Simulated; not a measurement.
# Relaxation around an F interstitial in YF₃

An F interstitial in YF₃, a crystal with space group Pnma: charge state +1, in a supercell of 65 atoms whose total spin moment was set to 2 μB. The atoms were relaxed with PBEsol.

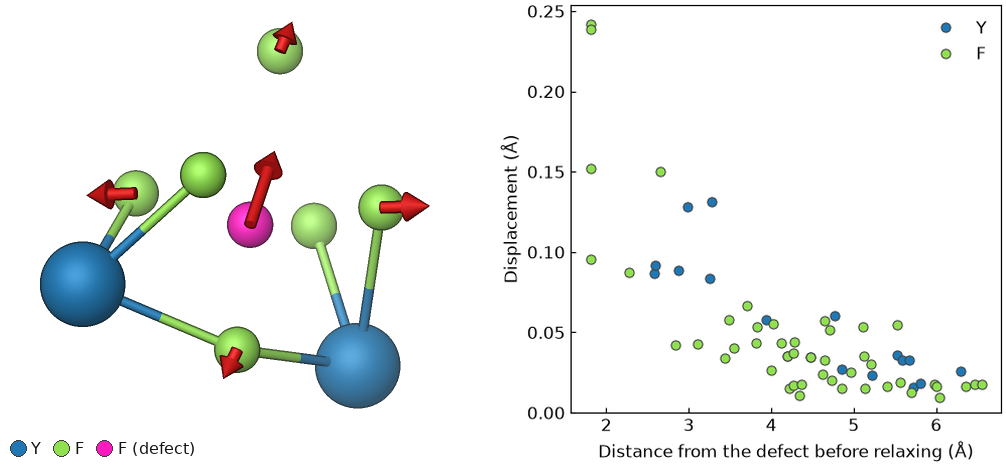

Left: the surroundings of the defect before relaxing, with arrows 3 times as long as the displacements. Right: how far each other atom moves.

The nearest neighbours of the F atom are four F. Their distance from it grows from 1.81 to 2.11 Å on average. They don't all do so alike: afterwards they lie between 2.00 and 2.37 Å away. Two F from farther out come as near as that, 2.07–2.37 Å away. F itself leaves the site's centre by 0.44 Å. The largest displacement of another atom is 0.24 Å; beyond 4.4 Å, half the shortest distance between a defect and its periodic image, no atom moves by more than 0.07 Å.

Measured cost: 2.1 min on 4 threads of AMD EPYC 7R13 (Zen 3), shared host (relaxation of atoms, PBEsol, spin-polarised, Y16F49, 65 atoms, charge +1, k-mesh 1×1×1, cutoff 420 eV).
